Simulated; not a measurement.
# SiC (singlet): wave-function methods side by side at distance Si1–C2 = 2.245 Å, 6-31G

Aim: climb from Hartree-Fock through coupled cluster and multireference methods for SiC (singlet) at one geometry and basis, and see what each rung misses.

Program: an electronic-structure code, Gaussian basis. Level of theory: 6-31G, core rule «outside noble gas», up to 6 orbitals frozen. These are calculated values, not measurements.

The runs, in order: UHF; CCSD(T) on RHF; CCSD(T) on UHF; BCCD(T) on RHF; CISD; CCSDT(Q) on RHF; CCSDT(Q) on UHF; CISDTQ; CCSDTQ on RHF; CCSDTQ on UHF; CASSCF and MRCISD+Q, 2 electrons in 2 orbitals; CASSCF and NEVPT2, 2 electrons in 2 orbitals; CASSCF and MRCISD+Q, 8 electrons in 8 orbitals; CASSCF and NEVPT2, 8 electrons in 8 orbitals; Full CI.

30 further runs of the same task are left out: 3 for a known fault of the program, 21 that didn't finish, 6 set aside as unsound or not needed.

### 1 The system

The geometry derives from a PBE0/def2-TZVP stationary point (not a proven minimum). One bond is set to the value named and the two fragments are kept rigid.

2 atoms, charge 0, spin multiplicity 1.

Atoms are counted from 1 here; the program's logs count them from 0.

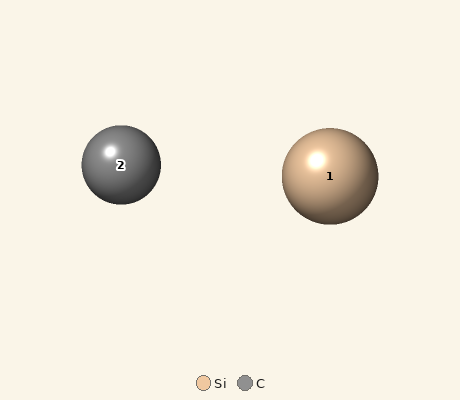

The geometry (silicon light orange, carbon grey); atoms are numbered from 1 in the order of the file.

In the tables R marks a restricted determinant and U an unrestricted one; 'pair' is the active space of 2 electrons in 2 orbitals; 'valence' is the active space of 8 electrons in 8 orbitals; energies count from the table's Hartree-Fock row.

### 2 UHF

Contents of in.yaml:

```yaml
crystal:
  periodic: [false, false, false]
  atoms:
    - {symbol: Si, position_ang: [0.000000, 0.000000, 0.000000]}
    - {symbol: C, position_ang: [0.000000, 0.000000, 2.245000]}
basis:
  gaussian: {orbitals: 6-31G}
magnetization: {spin_polarized: true, initial_magnetization: 0}
hamiltonian: {xc: hf}
output: {orbitals: {seedname: orbitals}}
```

Command:

```sh
$ dft run in.yaml --threads 1 --pin off --events-out ev --progress --plain --max-ram 2393MiB
```

Standard output:

```text
Functional definition: HF
  name "HF"
  cite "Fock, Z. Phys. 61, 126 (1930) doi:10.1007/BF01340294"
  parent pbe
  exchange = exact_x
  correlation = 0
267 factors; integrals over basis functions are off by at most 1.3e-4 eV
mean field evaluation 1: about -8882.9097 eV, gradient 4.4e0 eV
mean field evaluation 2: about -8882.9406 eV, gradient 4.5e0 eV
mean field evaluation 4: about -8883.1672 eV, gradient 9.6e-1 eV
mean field evaluation 8: about -8883.2054 eV, gradient 1.7e-1 eV
mean field evaluation 16: about -8883.5383 eV, gradient 2.1e0 eV
mean field evaluation 32: about -8885.1239 eV, gradient 2.0e-5 eV
mean field evaluation 64: about -8882.9097 eV, gradient 4.4e0 eV
mean field evaluation 96: about -8885.0546 eV, gradient 2.4e-1 eV
mean field evaluation 128: about -8884.8570 eV, gradient 2.3e0 eV
mean field evaluation 160: about -8884.9931 eV, gradient 6.1e-1 eV
mean field evaluation 192: about -8885.1137 eV, gradient 2.6e-1 eV
mean field evaluation 224: about -8884.4137 eV, gradient 2.1e0 eV
mean field evaluation 256: about -8883.7158 eV, gradient 2.2e0 eV
mean field evaluation 288: about -8884.9478 eV, gradient 9.7e-1 eV
mean field evaluation 320: about -8884.8227 eV, gradient 1.3e0 eV
mean field evaluation 352: about -8885.0114 eV, gradient 3.8e-1 eV
mean field evaluation 384: about -8885.0883 eV, gradient 3.9e-1 eV
mean field evaluation 416: about -8883.1081 eV, gradient 6.4e0 eV
mean field evaluation 448: about -8883.1848 eV, gradient 4.5e-1 eV
mean field evaluation 480: about -8867.4797 eV, gradient 2.7e1 eV
mean field -8885.12391558 eV, -326.5222813441 hartree, gradient 5.1e-6 eV, S^2 1.864964; 9 other end points of the search recorded, 0 dependent functions left out
reference -8885.12391558 eV, -326.5222813441 hartree; 10, 10 occupied and 12, 12 virtual orbitals, 267 factors
Total energy: -8885.12391558 eV, -326.5222813441 hartree
```

Run time: 0.48 s. Hardware: 1 thread of Arm Neoverse V2, shared host.

From the report: ⟨S²⟩ of the determinant 1.865 (pure singlet: 0.00). The determinant is far from a pure spin state, so its energy mixes those of several spin states (harmless only where they are near-degenerate, as at dissociation).

The unrestricted solution breaks the spin symmetry, so the restricted determinant is unstable here.

### 3 CCSD(T) on RHF

Contents of in.yaml:

```yaml
crystal:
  periodic: [false, false, false]
  atoms:
    - {symbol: Si, position_ang: [0.000000, 0.000000, 0.000000]}
    - {symbol: C, position_ang: [0.000000, 0.000000, 2.245000]}
basis:
  gaussian: {orbitals: 6-31G}
magnetization: {spin_polarized: false}
correlation: {method: ccsd_t, electrons: outside_noble_gas}
```

Launched as before.

Standard output (excerpt; [...] marks lines left out):

```text
Functional definition: HF
  name "HF"
  cite "Fock, Z. Phys. 61, 126 (1930) doi:10.1007/BF01340294"
  parent pbe
[...]
267 factors; integrals over basis functions are off by at most 1.3e-4 eV
[...]
mean field -8883.20798279 eV, -326.4518721129 hartree, gradient 3.1e-6 eV, S^2 0.000000; 8 other end points of the search recorded, 0 dependent functions left out; unrestricted orbitals would lower it
determinant -8883.20798279 eV, -326.4518721129 hartree, with singles and doubles -8887.69845544 eV, -326.6168939392 hartree
determinant -8881.40079640 eV, -326.3854592381 hartree, with singles and doubles -8886.99629694 eV, -326.5910900901 hartree
determinant -8881.06720701 eV, -326.3732000539 hartree, with singles and doubles -8887.08595757 eV, -326.5943850574 hartree
[...]
unrestricted determinant -8885.12391557 eV, -326.5222813437 hartree, S^2 1.8650
6 core orbitals not correlated: weight in the atoms' cores, before any rotation towards them, 1.000 or more for the frozen orbitals, at most 0.000 for the correlated occupied ones
reference -8883.20798279 eV, -326.4518721129 hartree; 4, 4 occupied and 12, 12 virtual orbitals, 267 factors
second order -3.78038087 eV of doubles, -0.00000000 eV of singles
cycle   1  -3.90770068 eV  change   -4.3e-1 eV  update   1.1e-1
[...]
cycle  18  -4.49079251 eV  change    1.6e-6 eV  update   3.5e-6
perturbative correction -0.21880698 eV, -0.0080410081 hartree
WARN: these amplitudes may be one of several solutions (largest doubles amplitude 0.32, level shift 1.28 eV)
Total energy: -8887.91758228 eV, -326.6249467018 hartree
```

It took 0.75 s on 1 thread of Arm Neoverse V2, shared host.

From the report: correlation -4.7096 eV; T1 0.039; largest double amplitude 0.32. The report flags that the cluster equations may have other roots.

### 4 CCSD(T) on UHF

Changes to in.yaml since step 3:

```diff
@@ -7,3 +7,3 @@
   gaussian: {orbitals: 6-31G}
-magnetization: {spin_polarized: false}
+magnetization: {spin_polarized: true, initial_magnetization: 0}
 correlation: {method: ccsd_t, electrons: outside_noble_gas}
```

Launched as before.

Standard output (excerpt; [...] marks lines left out):

```text
Functional definition: HF
  name "HF"
  cite "Fock, Z. Phys. 61, 126 (1930) doi:10.1007/BF01340294"
  parent pbe
[...]
267 factors; integrals over basis functions are off by at most 1.3e-4 eV
[...]
mean field -8885.12391558 eV, -326.5222813441 hartree, gradient 3.4e-6 eV, S^2 1.864965; 34 other end points of the search recorded, 0 dependent functions left out
determinant -8885.12391558 eV, -326.5222813441 hartree, with singles and doubles -8887.84746022 eV, -326.6223697635 hartree
determinant -8885.04612706 eV, -326.5194226691 hartree, with singles and doubles -8887.78525227 eV, -326.6200836636 hartree
determinant -8885.04593303 eV, -326.5194155383 hartree, with singles and doubles -8887.75962644 eV, -326.6191419319 hartree
determinant -8884.99781648 eV, -326.5176472877 hartree, with singles and doubles -8887.83527402 eV, -326.6219219292 hartree
[...]
determinant -8884.58974442 eV, -326.5026509163 hartree, with singles and doubles -8887.56750881 eV, -326.6120817390 hartree
determinant -8883.20798279 eV, -326.4518721129 hartree, with singles and doubles -8887.69865161 eV, -326.6169011482 hartree
6 core orbitals not correlated: weight in the atoms' cores, before any rotation towards them, 1.000 or more for the frozen orbitals, at most 0.000 for the correlated occupied ones
reference -8885.12391558 eV, -326.5222813441 hartree; 4, 4 occupied and 12, 12 virtual orbitals, 267 factors
second order -1.65097041 eV of doubles, -0.00000000 eV of singles
cycle   1  -2.90221947 eV  change    1.0e-6 eV  update   6.6e-6
[...]
cycle   6  -2.90217665 eV  change    3.6e-6 eV  update   1.1e-6
perturbative correction -0.25099677 eV, -0.0092239611 hartree
WARN: the results are in doubt because among natural orbitals full CI differs from the method by +0.338 eV
Total energy: -8888.27708899 eV, -326.6381583299 hartree
In doubt: among natural orbitals full CI differs from the method by +0.338 eV
```

Run time: 4 s. Hardware: 1 thread of Arm Neoverse V2, shared host.

From the report: ⟨S²⟩ of the determinant 1.865 (pure singlet: 0.00); correlation -3.1532 eV; T1 0.118; largest double amplitude 0.36. The determinant is far from a pure spin state, so its energy mixes those of several spin states (harmless only where they are near-degenerate, as at dissociation). Mind the lines of doubt at the end of the log.

### 5 BCCD(T) on RHF

Contents of in.yaml:

```yaml
crystal:
  periodic: [false, false, false]
  atoms:
    - {symbol: Si, position_ang: [0.000000, 0.000000, 0.000000]}
    - {symbol: C, position_ang: [0.000000, 0.000000, 2.245000]}
basis:
  gaussian: {orbitals: 6-31G}
magnetization: {spin_polarized: false}
correlation: {method: bccd_t, electrons: outside_noble_gas}
```

The command is unchanged.

Standard output (excerpt; [...] marks lines left out):

```text
Functional definition: HF
  name "HF"
  cite "Fock, Z. Phys. 61, 126 (1930) doi:10.1007/BF01340294"
  parent pbe
[...]
267 factors; integrals over basis functions are off by at most 1.3e-4 eV
[...]
mean field -8883.20798279 eV, -326.4518721129 hartree, gradient 3.1e-6 eV, S^2 0.000000; 8 other end points of the search recorded, 0 dependent functions left out; unrestricted orbitals would lower it
determinant -8883.20798279 eV, -326.4518721129 hartree, with singles and doubles -8887.69845544 eV, -326.6168939392 hartree
determinant -8881.40079640 eV, -326.3854592381 hartree, with singles and doubles -8886.99629694 eV, -326.5910900901 hartree
determinant -8881.06720701 eV, -326.3732000539 hartree, with singles and doubles -8887.08595757 eV, -326.5943850574 hartree
[...]
unrestricted determinant -8885.12391557 eV, -326.5222813437 hartree, S^2 1.8650
6 core orbitals not correlated: weight in the atoms' cores, before any rotation towards them, 1.000 or more for the frozen orbitals, at most 0.000 for the correlated occupied ones
reference -8883.20798279 eV, -326.4518721129 hartree; 4, 4 occupied and 12, 12 virtual orbitals, 267 factors
second order -3.78038087 eV of doubles, -0.00000000 eV of singles
cycle   1  -3.94433466 eV  change   -4.7e-1 eV  update   1.1e-1
[...]
cycle  19  -4.46020996 eV  change    1.0e-6 eV  update   2.9e-6
perturbative correction -0.23991731 eV, -0.0088167987 hartree
WARN: these amplitudes may be one of several solutions (largest doubles amplitude 0.31, level shift 1.28 eV)
Total energy: -8887.90811007 eV, -326.6245986045 hartree
```

It took 0.81 s on 1 thread of Arm Neoverse V2, shared host.

From the report: correlation -4.7001 eV; largest double amplitude 0.31. The report flags that the cluster equations may have other roots.

### 6 CISD

Changes to in.yaml since step 5:

```diff
@@ -7,3 +7,2 @@
   gaussian: {orbitals: 6-31G}
-magnetization: {spin_polarized: false}
-correlation: {method: bccd_t, electrons: outside_noble_gas}
+correlation: {active_space: {ras: {orbitals: [4, 0, 12], electrons: 8, max_holes: 2, max_particles: 2}, fixed_orbitals: true}}
```

Same command.

Standard output:

```text
Functional definition: HF
  name "HF"
  cite "Fock, Z. Phys. 61, 126 (1930) doi:10.1007/BF01340294"
  parent pbe
  exchange = exact_x
  correlation = 0
267 factors; integrals over basis functions are off by at most 1.3e-4 eV
mean field evaluation 1: about -8882.9385 eV, gradient 6.3e0 eV
mean field evaluation 2: about -8882.9393 eV, gradient 6.3e0 eV
mean field evaluation 4: about -8883.1679 eV, gradient 1.3e0 eV
mean field evaluation 8: about -8883.2055 eV, gradient 2.4e-1 eV
mean field evaluation 16: about -8880.7879 eV, gradient 8.6e0 eV
mean field evaluation 32: about -8881.4008 eV, gradient 8.7e-3 eV
mean field evaluation 64: about -8883.2077 eV, gradient 1.7e-1 eV
mean field -8883.20798279 eV, -326.4518721129 hartree, gradient 3.1e-6 eV, S^2 0.000000; 7 other end points of the search recorded, 0 dependent functions left out
reference -8883.20798279 eV, -326.4518721129 hartree; 10, 10 occupied and 12, 12 virtual orbitals, 267 factors
state -8887.25413137 eV, -326.6005653308 hartree
Total energy: -8887.25413137 eV, -326.6005653308 hartree
```

Wall time 0.27 s (1 thread of Arm Neoverse V2, shared host).

From the report: 921 determinants.

### 7 CCSDT(Q) on RHF

Contents of in.yaml:

```yaml
crystal:
  periodic: [false, false, false]
  atoms:
    - {symbol: Si, position_ang: [0.000000, 0.000000, 0.000000]}
    - {symbol: C, position_ang: [0.000000, 0.000000, 2.245000]}
basis:
  gaussian: {orbitals: 6-31G}
magnetization: {spin_polarized: false}
correlation: {method: ccsdt_q, electrons: outside_noble_gas}
```

Launched as before.

Standard output (excerpt; [...] marks lines left out):

```text
Functional definition: HF
  name "HF"
  cite "Fock, Z. Phys. 61, 126 (1930) doi:10.1007/BF01340294"
  parent pbe
[...]
455 factors; integrals over basis functions are off by at most 7.4e-8 eV
[...]
mean field -8883.20801389 eV, -326.4518732558 hartree, gradient 3.1e-6 eV, S^2 0.000000; 8 other end points of the search recorded, 0 dependent functions left out; unrestricted orbitals would lower it
determinant -8883.20801389 eV, -326.4518732558 hartree, with singles and doubles -8887.69847019 eV, -326.6168944811 hartree
determinant -8881.40089044 eV, -326.3854626941 hartree, with singles and doubles -8886.99637777 eV, -326.5910930607 hartree
determinant -8881.06731132 eV, -326.3732038875 hartree, with singles and doubles -8887.08599252 eV, -326.5943863418 hartree
[...]
unrestricted determinant -8885.12396366 eV, -326.5222831112 hartree, S^2 1.8650
6 core orbitals not correlated: weight in the atoms' cores, before any rotation towards them, 1.000 or more for the frozen orbitals, at most 0.000 for the correlated occupied ones
reference -8883.20801389 eV, -326.4518732558 hartree; 4, 4 occupied and 12, 12 virtual orbitals, 455 factors
second order -3.78042536 eV of doubles, -0.00000000 eV of singles
cycle   1  -3.90770531 eV  change   -4.3e-1 eV  update   1.2e-1
[...]
cycle  39  -4.71902228 eV  change    2.7e-7 eV  update   2.5e-7
perturbative correction -0.05794976 eV, -0.0021296145 hartree
WARN: these amplitudes may be one of several solutions (largest doubles amplitude 0.33, level shift 1.28 eV)
Total energy: -8887.98498594 eV, -326.6274237406 hartree
```

Run time: 1.3 s. Hardware: 1 thread of Arm Neoverse V2, shared host.

From the report: correlation -4.7770 eV; T1 0.037; largest double amplitude 0.33. The report flags that the cluster equations may have other roots.

### 8 CCSDT(Q) on UHF

Changes to in.yaml since step 7:

```diff
@@ -7,3 +7,3 @@
   gaussian: {orbitals: 6-31G}
-magnetization: {spin_polarized: false}
+magnetization: {spin_polarized: true, initial_magnetization: 0}
 correlation: {method: ccsdt_q, electrons: outside_noble_gas}
```

Launched as before.

Standard output (excerpt; [...] marks lines left out):

```text
Functional definition: HF
  name "HF"
  cite "Fock, Z. Phys. 61, 126 (1930) doi:10.1007/BF01340294"
  parent pbe
[...]
455 factors; integrals over basis functions are off by at most 7.4e-8 eV
[...]
mean field -8885.12396367 eV, -326.5222831115 hartree, gradient 1.4e-6 eV, S^2 1.864968; 34 other end points of the search recorded, 0 dependent functions left out
determinant -8885.12396367 eV, -326.5222831115 hartree, with singles and doubles -8887.84751861 eV, -326.6223719096 hartree
determinant -8885.04617713 eV, -326.5194245088 hartree, with singles and doubles -8887.78532833 eV, -326.6200864587 hartree
determinant -8885.04598308 eV, -326.5194173776 hartree, with singles and doubles -8887.75969902 eV, -326.6191445991 hartree
determinant -8884.99785684 eV, -326.5176487711 hartree, with singles and doubles -8887.83533629 eV, -326.6219242175 hartree
[...]
determinant -8884.58976523 eV, -326.5026516809 hartree, with singles and doubles -8887.56752613 eV, -326.6120823757 hartree
determinant -8883.20801389 eV, -326.4518732558 hartree, with singles and doubles -8887.69866140 eV, -326.6169015081 hartree
6 core orbitals not correlated: weight in the atoms' cores, before any rotation towards them, 1.000 or more for the frozen orbitals, at most 0.000 for the correlated occupied ones
reference -8885.12396367 eV, -326.5222831115 hartree; 4, 4 occupied and 12, 12 virtual orbitals, 455 factors
second order -1.65099785 eV of doubles, -0.00000000 eV of singles
cycle   1  -2.07128882 eV  change   -4.2e-1 eV  update   9.5e-2
[...]
cycle   9  -3.42833144 eV  change   -3.1e-8 eV  update   4.9e-8
perturbative correction -0.22360545 eV, -0.0082173487 hartree
WARN: the results are in doubt because among natural orbitals full CI differs from the method by +0.721 eV
Total energy: -8888.77590056 eV, -326.6564893167 hartree
In doubt: among natural orbitals full CI differs from the method by +0.721 eV
```

It took 11 s on 1 thread of Arm Neoverse V2, shared host.

From the report: ⟨S²⟩ of the determinant 1.865 (pure singlet: 0.00); correlation -3.6519 eV; T1 0.184; largest double amplitude 0.49. The determinant is far from a pure spin state, so its energy mixes those of several spin states (harmless only where they are near-degenerate, as at dissociation). Mind the lines of doubt at the end of the log.

### 9 CISDTQ

Contents of in.yaml:

```yaml
crystal:
  periodic: [false, false, false]
  atoms:
    - {symbol: Si, position_ang: [0.000000, 0.000000, 0.000000]}
    - {symbol: C, position_ang: [0.000000, 0.000000, 2.245000]}
basis:
  gaussian: {orbitals: 6-31G}
correlation: {active_space: {ras: {orbitals: [4, 0, 12], electrons: 8, max_holes: 4, max_particles: 4}, fixed_orbitals: true}}
```

The command is unchanged.

Standard output:

```text
Functional definition: HF
  name "HF"
  cite "Fock, Z. Phys. 61, 126 (1930) doi:10.1007/BF01340294"
  parent pbe
  exchange = exact_x
  correlation = 0
267 factors; integrals over basis functions are off by at most 1.3e-4 eV
mean field evaluation 1: about -8882.9385 eV, gradient 6.3e0 eV
mean field evaluation 2: about -8882.9393 eV, gradient 6.3e0 eV
mean field evaluation 4: about -8883.1679 eV, gradient 1.3e0 eV
mean field evaluation 8: about -8883.2055 eV, gradient 2.4e-1 eV
mean field evaluation 16: about -8880.7879 eV, gradient 8.6e0 eV
mean field evaluation 32: about -8881.4008 eV, gradient 8.7e-3 eV
mean field evaluation 64: about -8883.2077 eV, gradient 1.7e-1 eV
mean field -8883.20798279 eV, -326.4518721129 hartree, gradient 3.1e-6 eV, S^2 0.000000; 7 other end points of the search recorded, 0 dependent functions left out
reference -8883.20798279 eV, -326.4518721129 hartree; 10, 10 occupied and 12, 12 virtual orbitals, 267 factors
state -8887.94978770 eV, -326.6261302293 hartree
Total energy: -8887.94978770 eV, -326.6261302293 hartree
```

Wall time 1.4 s (1 thread of Arm Neoverse V2, shared host).

From the report: 71,167 determinants.

### 10 CCSDTQ on RHF

Contents of in.yaml:

```yaml
crystal:
  periodic: [false, false, false]
  atoms:
    - {symbol: Si, position_ang: [0.000000, 0.000000, 0.000000]}
    - {symbol: C, position_ang: [0.000000, 0.000000, 2.245000]}
basis:
  gaussian: {orbitals: 6-31G}
magnetization: {spin_polarized: false}
correlation: {method: ccsdtq, electrons: outside_noble_gas}
```

The command is unchanged.

Standard output (excerpt; [...] marks lines left out):

```text
Functional definition: HF
  name "HF"
  cite "Fock, Z. Phys. 61, 126 (1930) doi:10.1007/BF01340294"
  parent pbe
[...]
455 factors; integrals over basis functions are off by at most 7.4e-8 eV
[...]
mean field -8883.20801389 eV, -326.4518732558 hartree, gradient 3.1e-6 eV, S^2 0.000000; 8 other end points of the search recorded, 0 dependent functions left out; unrestricted orbitals would lower it
determinant -8883.20801389 eV, -326.4518732558 hartree, with singles and doubles -8887.69847019 eV, -326.6168944811 hartree
determinant -8881.40089044 eV, -326.3854626941 hartree, with singles and doubles -8886.99637777 eV, -326.5910930607 hartree
determinant -8881.06731132 eV, -326.3732038875 hartree, with singles and doubles -8887.08599252 eV, -326.5943863418 hartree
[...]
unrestricted determinant -8885.12396366 eV, -326.5222831112 hartree, S^2 1.8650
6 core orbitals not correlated: weight in the atoms' cores, before any rotation towards them, 1.000 or more for the frozen orbitals, at most 0.000 for the correlated occupied ones
reference -8883.20801389 eV, -326.4518732558 hartree; 4, 4 occupied and 12, 12 virtual orbitals, 455 factors
second order -3.78042536 eV of doubles, -0.00000000 eV of singles
cycle   1  -3.90770438 eV  change   -4.3e-1 eV  update   1.2e-1
[...]
cycle  38  -4.80950342 eV  change   -3.0e-7 eV  update   2.9e-7
WARN: these amplitudes may be one of several solutions (largest doubles amplitude 0.63, level shift 1.28 eV)
Total energy: -8888.01751731 eV, -326.6286192465 hartree
```

Run time: 10 s. Hardware: 1 thread of Arm Neoverse V2, shared host.

From the report: correlation -4.8095 eV; T1 0.038; largest double amplitude 0.63. The report flags that the cluster equations may have other roots.

(Part 1 of 2 ends here.)
